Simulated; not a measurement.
# Vibrational spectrum of crystalline InAs

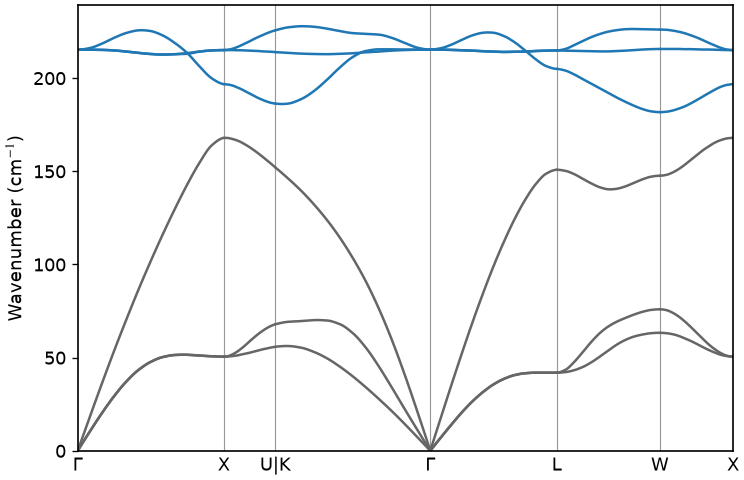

InAs in the cubic space group F4̄3m, a = 6.028 Å. The plot shows phonons computed with LDA from force constants that density-functional perturbation theory gave on 4 × 4 × 4 wavevectors (a plane-wave cutoff of 1088 eV and 12 × 12 × 12 k-points). Acoustic and optical branches have colours of their own.

On the lines shown the spectrum ends at 228 cm⁻¹, between K and Γ, about 17 % of the way from K. A gap from 168 to 182 cm⁻¹ parts the acoustic from the optical branches on these lines. The slopes of the acoustic branches next to Γ give speeds of sound towards X of 2.3 km/s for the two transverse waves and 4.0 km/s for the longitudinal one. Along Γ–X, for example, the two lowest branches coincide: they are the transverse acoustic pair, which reaches 50.5 cm⁻¹ at X.

The run (DFPT phonons, LDA, InAs, 2 atoms, k-mesh 12×12×12, cutoff 1088.5 eV, q-mesh 4×4×4) took 24 min on 4 threads of Arm Neoverse V1, shared host.
